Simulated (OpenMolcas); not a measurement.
**Multiconfigurational calculation for Fe⁴⁺**

System: Fe⁴⁺, among 6 point charges of −0.8 e at 1.99 Å, octahedron (Oh), whose field is part of the energies.
Method: state-averaged SS-CASPT2, IPEA shift 0.25, imaginary shift 0.1 hartree, closed shells 3s 3p correlated, active space 4 electrons in the shell 3d, basis ANO-RCC-VDZP, DKH2 scalar Hamiltonian, spin-orbit coupling by RASSI with atomic mean-field integrals (OpenMolcas).

## Input file
```
&GATEWAY
Coord
1

Fe 0.0 0.0 0.0
Basis=ANO-RCC-VDZP
Group=XYZ
NoMove
AngMom=0.0 0.0 0.0
AMFI
XField
3 Angstrom 0
1.990000 0.000000 0.000000 -0.800000
0.000000 1.990000 0.000000 -0.800000
0.000000 0.000000 1.990000 -0.800000
&SEWARD
&RASSCF
FileOrb=start.orb
Symmetry=1
Spin=5
nActEl=4 0 0
Inactive=3 6
Ras2=5 0
CIRoot=5 5 1
SDav=5
CIMx=300
Iter=120 100
PrWF=0.3
OrbListing=Nothing
MaxOrb=0
>>> COPY $Project.JobIph JOB001
&RASSCF
FileOrb=start.orb
Symmetry=1
Spin=3
nActEl=4 0 0
Inactive=3 6
Ras2=5 0
CIRoot=45 45 1
SDav=45
CIMx=300
Iter=120 100
PrWF=0.3
OrbListing=Nothing
MaxOrb=0
>>> COPY $Project.JobIph JOB002
&RASSCF
FileOrb=start.orb
Symmetry=1
Spin=1
nActEl=4 0 0
Inactive=3 6
Ras2=5 0
CIRoot=50 50 1
SDav=50
CIMx=300
Iter=120 100
PrWF=0.3
OrbListing=Nothing
MaxOrb=0
>>> COPY $Project.JobIph JOB003
&RASSI
NrOfJobIphs=3 5 45 50
1 2 3 4 5
1 2 3 4 5 6 7 8 9 10 11 12 13 14 15 16 17 18 19 20 21 22 23 24 25 26 27
28 29 30 31 32 33 34 35 36 37 38 39 40 41 42 43 44 45
1 2 3 4 5 6 7 8 9 10 11 12 13 14 15 16 17 18 19 20 21 22 23 24 25 26 27
28 29 30 31 32 33 34 35 36 37 38 39 40 41 42 43 44 45 46 47 48 49 50
IphNames
JOB001
JOB002
JOB003
EJob
SpinOrbit
DIPRint=1.0
SOCoupling=1000.0
Subsets=2
Property=9
'ANGMOM' 1 'ANGMOM' 2 'ANGMOM' 3 'MLTPL  1' 1 'MLTPL  1' 2 'MLTPL  1' 3
'AMFI' 1 'AMFI' 2 'AMFI' 3
SOProperty=3
'ANGMOM' 1 'ANGMOM' 2 'ANGMOM' 3
>>> COPY JOB001 $Project.JobIph
&CASPT2
Multistate=5 1 2 3 4 5
NoMult
Frozen=2 3
IPEA=0.25
Imaginary=0.1
MaxIter=60
WThr=0.0 0.3 0.05
PrWF=0.5
NoMix
>>> COPY JOB002 $Project.JobIph
&CASPT2
Multistate=45 1 2 3 4 5 6 7 8 9 10 11 12 13 14 15 16 17 18 19 20 21 22
23 24 25 26 27 28 29 30 31 32 33 34 35 36 37 38 39 40 41 42 43 44 45
NoMult
Frozen=2 3
IPEA=0.25
Imaginary=0.1
MaxIter=60
WThr=0.0 0.3 0.05
PrWF=0.5
NoMix
>>> COPY JOB003 $Project.JobIph
&CASPT2
Multistate=50 1 2 3 4 5 6 7 8 9 10 11 12 13 14 15 16 17 18 19 20 21 22
23 24 25 26 27 28 29 30 31 32 33 34 35 36 37 38 39 40 41 42 43 44 45 46
47 48 49 50
NoMult
Frozen=2 3
IPEA=0.25
Imaginary=0.1
MaxIter=60
WThr=0.0 0.3 0.05
PrWF=0.5
NoMix
```

The file start.orb holds starting orbitals from an earlier step. A driver script formed the levels outside the program, from RASSI's spin-orbit matrix and the CASPT2 energies (for multi-state variants, the effective Hamiltonian), averaged over the components of each term or state. The log and the time are those of the CASPT2 step.

Command:
```bash
OMP_NUM_THREADS=1 MOLCAS_MEM=1689 MOLCAS_PROJECT=a pymolcas a.inp > a.log  # once for each step of the input, in one work folder
```

## The program's output (extracts)
```
--- CASPT2 ---
Orbital specifications:
      -----------------------

      Symmetry species                           1   2
                                                ag  au
      Frozen orbitals                            2   3
      Inactive orbitals                          1   3
      Active orbitals                            5   0
      Secondary orbitals                         7  13
      Deleted orbitals                           0   0
      Number of basis functions                 15  19
Type of calculation                        SS-CASPT2
      Fock operator                              state-specific
      IPEA shift                                 0.25
      Real shift                                 0.00
      Imaginary shift                            0.10
      The input orbitals will be transformed to quasi-canonical
Reference energy:       -1272.6062477812
      E2 (Non-variational):      -0.2292873842
      Shift correction:          -0.0000470768
      E2 (Variational):          -0.2293344610
      Total energy:           -1272.8355822421
      Residual norm:              0.0000002255
      Reference weight:           0.96946
      Contributions to the CASPT2 correlation energy
      Active & Virtual Only:         -0.0246534883
      One Inactive Excited:          -0.1139129017
      Two Inactive Excited:          -0.0907209941
Reference energy:       -1272.6062477812
      E2 (Non-variational):      -0.2292541079
      Shift correction:          -0.0000470286
      E2 (Variational):          -0.2293011365
      Total energy:           -1272.8355489177
      Residual norm:              0.0000002254
      Reference weight:           0.96948
      Contributions to the CASPT2 correlation energy
      Active & Virtual Only:         -0.0246536057
      One Inactive Excited:          -0.1138785983
      Two Inactive Excited:          -0.0907219039
::    CASPT2 Root  1     Total energy:  -1272.83558224
::    CASPT2 Root  2     Total energy:  -1272.83554892
::    CASPT2 Root  3     Total energy:  -1272.83139686
::    CASPT2 Root  4     Total energy:  -1272.83139686
::    CASPT2 Root  5     Total energy:  -1272.83138044
--- CASPT2 ---
Orbital specifications:
      -----------------------

      Symmetry species                           1   2
                                                ag  au
      Frozen orbitals                            2   3
      Inactive orbitals                          1   3
      Active orbitals                            5   0
      Secondary orbitals                         7  13
      Deleted orbitals                           0   0
      Number of basis functions                 15  19
Type of calculation                        SS-CASPT2
      Fock operator                              state-specific
      IPEA shift                                 0.25
      Real shift                                 0.00
      Imaginary shift                            0.10
      The input orbitals will be transformed to quasi-canonical
Reference energy:       -1272.4852892097
      E2 (Non-variational):      -0.2305368205
      Shift correction:          -0.0000497739
      E2 (Variational):          -0.2305865945
      Total energy:           -1272.7158758042
      Residual norm:              0.0000001078
      Reference weight:           0.96902
      Contributions to the CASPT2 correlation energy
      Active & Virtual Only:         -0.0232082516
      One Inactive Excited:          -0.1221602840
      Two Inactive Excited:          -0.0851682850
Reference energy:       -1272.4852892097
      E2 (Non-variational):      -0.2304992755
      Shift correction:          -0.0000496331
      E2 (Variational):          -0.2305489086
      Total energy:           -1272.7158381183
      Residual norm:              0.0000001065
      Reference weight:           0.96904
      Contributions to the CASPT2 correlation energy
      Active & Virtual Only:         -0.0231668957
      One Inactive Excited:          -0.1221638942
      Two Inactive Excited:          -0.0851684855
::    CASPT2 Root  1     Total energy:  -1272.71587580
::    CASPT2 Root  2     Total energy:  -1272.71583812
::    CASPT2 Root  3     Total energy:  -1272.71583809
::    CASPT2 Root  4     Total energy:  -1272.71545631
::    CASPT2 Root  5     Total energy:  -1272.71559400
::    CASPT2 Root  6     Total energy:  -1272.71323761
::    CASPT2 Root  7     Total energy:  -1272.71324990
::    CASPT2 Root  8     Total energy:  -1272.71313329
::    CASPT2 Root  9     Total energy:  -1272.71287423
::    CASPT2 Root 10     Total energy:  -1272.71287799
::    CASPT2 Root 11     Total energy:  -1272.71265476
::    CASPT2 Root 12     Total energy:  -1272.71371898
::    CASPT2 Root 13     Total energy:  -1272.71369187
::    CASPT2 Root 14     Total energy:  -1272.71369360
::    CASPT2 Root 15     Total energy:  -1272.70825748
::    CASPT2 Root 16     Total energy:  -1272.70715593
::    CASPT2 Root 17     Total energy:  -1272.70686244
::    CASPT2 Root 18     Total energy:  -1272.70717027
::    CASPT2 Root 19     Total energy:  -1272.70227524
::    CASPT2 Root 20     Total energy:  -1272.70240432
::    CASPT2 Root 21     Total energy:  -1272.70244895
::    CASPT2 Root 22     Total energy:  -1272.69372668
::    CASPT2 Root 23     Total energy:  -1272.69179124
::    CASPT2 Root 24     Total energy:  -1272.69190202
::    CASPT2 Root 25     Total energy:  -1272.69191226
::    CASPT2 Root 26     Total energy:  -1272.69110604
::    CASPT2 Root 27     Total energy:  -1272.69099614
::    CASPT2 Root 28     Total energy:  -1272.68774239
::    CASPT2 Root 29     Total energy:  -1272.68779604
::    CASPT2 Root 30     Total energy:  -1272.68779642
--- CASPT2 ---
Orbital specifications:
      -----------------------

      Symmetry species                           1   2
                                                ag  au
      Frozen orbitals                            2   3
      Inactive orbitals                          1   3
      Active orbitals                            5   0
      Secondary orbitals                         7  13
      Deleted orbitals                           0   0
      Number of basis functions                 15  19
Type of calculation                        SS-CASPT2
      Fock operator                              state-specific
      IPEA shift                                 0.25
      Real shift                                 0.00
      Imaginary shift                            0.10
      The input orbitals will be transformed to quasi-canonical
Reference energy:       -1272.4253692197
      E2 (Non-variational):      -0.2313245011
      Shift correction:          -0.0000495103
      E2 (Variational):          -0.2313740114
      Total energy:           -1272.6567432311
      Residual norm:              0.0000000688
      Reference weight:           0.96897
      Contributions to the CASPT2 correlation energy
      Active & Virtual Only:         -0.0217908527
      One Inactive Excited:          -0.1277514218
      Two Inactive Excited:          -0.0817822266
Reference energy:       -1272.4253692197
      E2 (Non-variational):      -0.2312015855
      Shift correction:          -0.0000493922
      E2 (Variational):          -0.2312509776
      Total energy:           -1272.6566201973
      Residual norm:              0.0000000706
      Reference weight:           0.96901
      Contributions to the CASPT2 correlation energy
      Active & Virtual Only:         -0.0217803587
      One Inactive Excited:          -0.1276830429
      Two Inactive Excited:          -0.0817381839
::    CASPT2 Root  1     Total energy:  -1272.65674323
::    CASPT2 Root  2     Total energy:  -1272.65662020
::    CASPT2 Root  3     Total energy:  -1272.65636836
::    CASPT2 Root  4     Total energy:  -1272.65653370
::    CASPT2 Root  5     Total energy:  -1272.65635273
::    CASPT2 Root  6     Total energy:  -1272.65643787
::    CASPT2 Root  7     Total energy:  -1272.65385595
::    CASPT2 Root  8     Total energy:  -1272.65380698
::    CASPT2 Root  9     Total energy:  -1272.65396428
::    CASPT2 Root 10     Total energy:  -1272.65452621
::    CASPT2 Root 11     Total energy:  -1272.65427770
::    CASPT2 Root 12     Total energy:  -1272.65434621
::    CASPT2 Root 13     Total energy:  -1272.65529082
::    CASPT2 Root 14     Total energy:  -1272.66301169
::    CASPT2 Root 15     Total energy:  -1272.66295448
::    CASPT2 Root 16     Total energy:  -1272.66308297
::    CASPT2 Root 17     Total energy:  -1272.65724163
::    CASPT2 Root 18     Total energy:  -1272.65722990
::    CASPT2 Root 19     Total energy:  -1272.65354481
::    CASPT2 Root 20     Total energy:  -1272.65355405
::    CASPT2 Root 21     Total energy:  -1272.65335059
::    CASPT2 Root 22     Total energy:  -1272.64917922
::    CASPT2 Root 23     Total energy:  -1272.64643677
::    CASPT2 Root 24     Total energy:  -1272.61406162
::    CASPT2 Root 25     Total energy:  -1272.61441129
::    CASPT2 Root 26     Total energy:  -1272.60875137
::    CASPT2 Root 27     Total energy:  -1272.60884811
::    CASPT2 Root 28     Total energy:  -1272.60891580
::    CASPT2 Root 29     Total energy:  -1272.58129726
::    CASPT2 Root 30     Total energy:  -1272.58089940
```

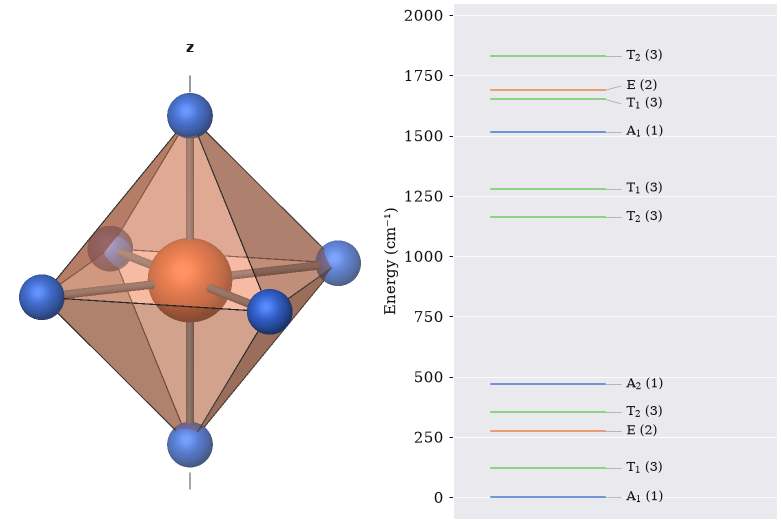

*Fe⁴⁺ (3d⁴) among 6 point charges of −0.8 e at 1.99 Å, arranged as: octahedron (Oh), with its levels. Labels give the representation in O, Td, D4 or D3 as the site allows (double group for half-integer spin) where it could be assigned and, in brackets, the degeneracy; spin-free states, where drawn, share the zero of the spin-orbit levels.*

The ground level is A₁, non-degenerate, 100 % from states of spin multiplicity 5. The next level lies at 121 cm⁻¹ (T₁).

## Summary

- outcome: converged
- energy of the lowest spin-free term: −1272.83557 hartree
- energy of the lowest spin-orbit level: −1272.83780 hartree
- CASPT2 correlation energy: −0.2293 hartree
- largest spread among components of a term: 142.6 cm⁻¹
- lowest reference weight: 0.958
- hardware: 1 thread of Arm Neoverse N1, 24 GiB of memory available, shared host
- wall time: 9.5 s

## Remarks

The components of ¹T2, which symmetry makes degenerate, are split by 143 cm⁻¹ in CASPT2, and those of 9 more by over 50 cm⁻¹. This is an artefact; the levels of such states rest on averages and are uncertain by about as much. Limits: orbital doublet at a regular site, Jahn-Teller distortion not allowed for; point charges lack covalency, field too small at true ligand charges; small active space favours high spin, ground spin may be wrong.
